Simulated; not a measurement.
**Run report: SiC, single-point calculation**

- system: SiC (P6₃mc, 4 atoms in the cell)
- method: DFT, PBE, plane waves, PAW, no spin polarisation

The structure derives from an entry of the Crystallography Open Database. Figures and captions count atoms from 1; the log counts them from 0 in places.

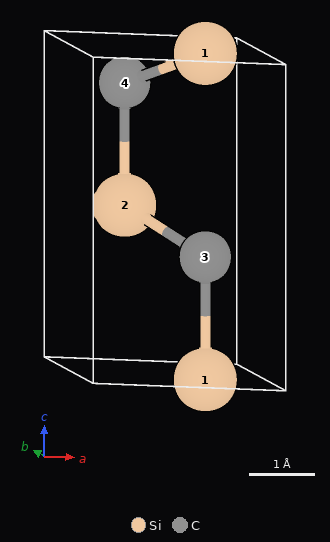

**Figure 1.** The input geometry (ball-and-stick view of the cell of the calculation, seen slightly off an axis; atoms are numbered from 1 in the order of the input).

## Summary

```tsv
quantity	value
outcome	converged
space group (tolerance 0.01 Å)	P6₃mc (186)
electrons treated	16
free energy	−1774.3036 eV
Fermi energy	9.431 eV
gap on the k-point mesh	2.31 eV
gap on the band path	2.31 eV
pressure	0.00 GPa
largest force (length of the vector)	under 0.001 eV/Å
hardware	1 thread of Intel Xeon @ 2.50GHz (Skylake/Cascade Lake), 176 GiB of memory available, shared host
wall time	64 s
peak memory	0.36 GiB
```

## Notes

These settings are looser than, or depart from, a standard set-up, so the numbers are not reference values for this system.

## The input
```yaml
crystal:
  lattice:
    - [3.091206134, 0.0, 0.0]
    - [-1.545603067, 2.6770630404, 0.0]
    - [0.0, 0.0, 5.0791219875]
  atoms:
    - { symbol: Si, position: [0.6666666667, 0.3333333333, -0.000556502] }
    - { symbol: Si, position: [0.3333333333, 0.6666666667, 0.499443498] }
    - { symbol: C, position: [0.6666666667, 0.3333333333, 0.375556502] }
    - { symbol: C, position: [0.3333333333, 0.6666666667, 0.875556502] }
basis:
  ecutwfc: 420
kpoints:
  mp_grid: { grid: [6, 6, 2] }
  band_path:
    path:
      - [[0.0, 0.0, 0.0], [0.5, 0.0, 0.0], [0.33333333, 0.33333333, 0.0], [0.0, 0.0, 0.0], [0.0, 0.0, 0.5], [0.5, 0.0, 0.5], [0.33333333, 0.33333333, 0.5], [0.0, 0.0, 0.5]]
      - [[0.5, 0.0, 0.5], [0.5, 0.0, 0.0]]
      - [[0.33333333, 0.33333333, 0.5], [0.33333333, 0.33333333, 0.0]]
    npoints: 14
hamiltonian:
  xc: pbe
scf:
  occupations: { method: fixed }
  n_extra_bands: 10
output:
  forces: true
  stress: true
  eigenvalues: true
  populations: true
  dos: { projected: true, de: 0.02, nscf_kmesh: { grid: [9, 9, 3] } }
  bader: true
  write_density: true
  write_potential: true
  elf: true
  volumetric_format: npy
```

Command:
```bash
dft run input.yaml --threads 1 --pin off --max-ram 2560MiB --backend cpu --events-out ev --progress --plain --runs-dir out
```

## The program's output
```
scf.n_extra_bands = 10 over 8 filled bands (N_el = 16.0): the run solves 18 bands
Engine: dft, x86_64-unknown-linux-gnu
Pseudopotentials: kind: paw
Pseudopotential: Si, paw, valence charge 4, recommended cutoff 420 eV (normal), Si.paw
Pseudopotential: C, paw, valence charge 4, recommended cutoff 420 eV (normal), C.paw
Functional definition: PBE
  parameter kappa = 0.804
  parameter beta = 0.06672455060314922
  exchange = pbe_x(kappa = kappa, mu = beta*pi^2/3)
  correlation = pbe_c(beta = beta)
Crystal: 4 atoms, lattice volume = 42.032 Å³
Basis set: ecut = 420 eV, 809 PW (Γ), exchange–correlation on 48×48×72 points (8 copies of the dense FFT grid, shifted against one another)
Bands: 18, of which v1, the nominal top of the filled ones, is band 8 counted from 1 (7 counted from 0)
Symmetry: 12 space group operations
Space group: P63mc (ITA 186), of the structure as read, at distance tolerance 3.5e-5 Å
k-points: 14 of 72
Non-local potential: Si, projectors of the file, l = 0: 2, l = 1: 2, l = 2: 2
Non-local potential: C, projectors of the file, l = 0: 2, l = 1: 2, l = 2: 1
PAW form: soft (Blöchl's): semilocal exchange-correlation on the pseudo side does not see the compensation charge
PAW one-centre angular grid: Si, 110 points (default); XC on 64 Gauss nodes
PAW one-centre angular grid: C, 110 points (default); XC on 64 Gauss nodes
Initial density: superposition of atomic densities (neutral atoms: chi_scale 0, normalization atom), corrected by the library's trained network
Initial wavefunctions: pseudopotential atomic-orbital guess
Functional: x = pbe(κ = 0.804, μ = 0.2195149727645171), c = pbe(β = 0.06672455060314922)
SCF iter   1: F=—  HF=-1774.303645 eV  |F-HF|=—  |Δ(HF+E_count)|=         —  Δρ=2.60e-3  dr2=2.87e-3  ethr=1.77e-3  ⟨swp⟩=4.5  Hψ=1226  notcnv=0  defer=109
preconditioner: auto → none  [insulator: Δε(μ)=2.285 eV  Ē_g=14.937 eV  n_scr=2 (ndim 8)  ℏωp=22.9 eV  f_vac=0.000  ε∞_Penn≈3.4]
SCF iter   2: F=—  HF=-1774.303464 eV  |F-HF|=—  |Δ(HF+E_count)|=   1.81e-4  Δρ=9.75e-4  dr2=2.41e-4  ethr=1.79e-5  ⟨swp⟩=2.5  Hψ=491  notcnv=0  defer=112
SCF iter   3: F=—  HF=-1774.303477 eV  |F-HF|=—  |Δ(HF+E_count)|=   1.29e-5  Δρ=4.28e-4  dr2=2.95e-5  ethr=1.51e-6  ⟨swp⟩=2.2  Hψ=295  notcnv=0  defer=102
SCF iter   4: F=—  HF=-1774.303557 eV  |F-HF|=—  |Δ(HF+E_count)|=   8.01e-5  Δρ=6.74e-5  dr2=8.64e-7  ethr=1.84e-7  ⟨swp⟩=2.5  Hψ=307  notcnv=0  defer=55
iter 5 did not close the SCF: its close was put off for the readings that it lacked (scf_convergence_deferred on its scf_iter line)
SCF iter   5: F=-1774.303559 eV  HF=-1774.303559 eV  |F-HF|=1.48e-8  |Δ(HF+E_count)|=   1.40e-6  Δρ=5.86e-6  dr2=5.50e-9  ethr=5.40e-9  ⟨swp⟩=2.1  Hψ=297  notcnv=0  defer=59
SCF iter   6: F=-1774.303559 eV  HF=-1774.303559 eV  |F-HF|=1.97e-10  |Δ(HF+E_count)|=   1.62e-8  Δρ=1.02e-6  dr2=2.95e-10  ethr=3.44e-11  ⟨swp⟩=10.1  Hψ=1843  notcnv=0
SCF 1 converged in 6 iterations: F = -1774.303559 eV  dr2 = 2.95e-10
  greatest PAW one-centre occupation: 0.643 electrons in one spin orbital (limit 2), on the C atom at site 3 (counted from 0), in its partial waves of l = 0
NSCF: frozen V_eff on 129 k-points
NSCF: frozen V_eff on 24 k-points
SCF converged after 6 iterations
Free energy (F): -1774.303559 eV
Harris-Foulkes:  -1774.303559 eV  (|F-HF|=1.97e-10)
Internal energy: -1774.303559 eV  (E = F + TS)
E sigma→0 (E₀):  -1774.303559 eV
Fermi energy:    9.431178 eV
--- Per-component energies (eV) ---
  E_band       = 55.041231
  E_kinetic    = 269.962873
  E_local      = -212.557016  (includes V_loc(G=0)·N_el)
  E_nonlocal   = 103.278761
  E_hartree    = 65.380176
  E_xc         = -210.538623
  E_vxc        = -218.132668  (∫ρ·V_xc dr)
  E_paw        = -1224.025206  (= ΣΔE_a)
  E_vpaw       = -18.270970  (= ΣTr[D̂ρ^β])
  E_aug_tail   = 0.000025  (compensation charges beyond the density's cutoff)
  E_ewald      = -565.804549
  E_smearing   = -0.000000  (= −TS)
  E_closure    = -0.000000  (closes the sum)
  Σ components = -1774.303559   (vs F -1774.303559, Δ=0.00e0)
--- Forces (eV/Å), atoms counted from 1 ---
  atom   1  Si     0.00000000    -0.00000000     0.00001805
  atom   2  Si     0.00000000     0.00000000     0.00001805
  atom   3  C      0.00000000    -0.00000000    -0.00002184
  atom   4  C     -0.00000000     0.00000000    -0.00002184
  max |Σ_I F_I| component: 7.59e-6 eV/Å
--- Stress (GPa, compression-positive) ---
        0.000935       0.000000      -0.000000
        0.000000       0.000935       0.000000
       -0.000000      -0.000000       0.000876
  P = ⅓ Tr σ = 0.0009 GPa (0.009 kbar)
--- Band table (eV; the first three rows and the last of 14) ---
  k-point 0: bands = ["-6.0100", "-2.5127", "0.8269", "8.1295", "8.1295", "9.3252", "9.4312", "9.4312", "14.1136", "15.4382", "16.0153", "16.0153", "17.0368", "18.2742", "18.2742", "20.6320", "20.7798", "20.7798"]
  k-point 1: bands = ["-4.8329", "-4.8329", "5.0179", "5.0179", "8.7267", "8.7267", "8.7267", "8.7267", "15.1975", "15.1975", "16.7036", "16.7036", "16.7036", "16.7036", "18.3884", "18.3884", "24.1428", "24.1428"]
  k-point 2: bands = ["-5.5366", "-2.1140", "1.2540", "5.9733", "7.4504", "7.8516", "8.9675", "9.1422", "14.2379", "16.0294", "16.4469", "16.6116", "16.7896", "18.4007", "18.9090", "19.2465", "20.4159", "20.5406"]
  k-point 13: bands = ["-1.2888", "-1.2888", "1.7335", "1.7335", "3.8725", "3.8725", "7.7049", "7.7049", "14.4094", "14.4094", "15.4155", "15.4155", "19.6365", "19.6365", "21.0044", "21.0044", "21.9086", "21.9086"]
--- Löwdin populations: 4 sites ---
  site symbol       q [e]
     0     Si      2.9358
     1     Si      2.9358
     2      C      4.9859
     3      C      4.9859
  spilling = 0.009778 (of n_electrons = 16.000000)
--- Bader charges: 4 sites ---
  site symbol  charge [e]  shift [e]
     0     Si      2.7613     0.0153
     1     Si      2.7613     0.0153
     2      C     -2.7613     0.0153
     3      C     -2.7613     0.0153
  estimated error of the sums over rays = 5.7e-4 e
```

## File bader_charges.tsv
```
# site	symbol	x_ang	y_ang	z_ang	partial_charge_e	electrons	volume_ang3	relative_density_drop	shared_charge_e	partial_wave_shift_e
# quadrature_error_electrons = 5.7e-4
0	Si	1.5456	0.8924	-0.0028	2.76132	11.23868	4.73	-	2.76132	0.01526
1	Si	0.0000	1.7847	2.5367	2.76133	11.23867	4.73	-	2.76133	0.01526
2	C	1.5456	0.8924	1.9075	-2.76132	8.76132	16.29	-	-2.76132	0.01526
3	C	0.0000	1.7847	4.4471	-2.76132	8.76132	16.29	-	-2.76132	0.01526
```
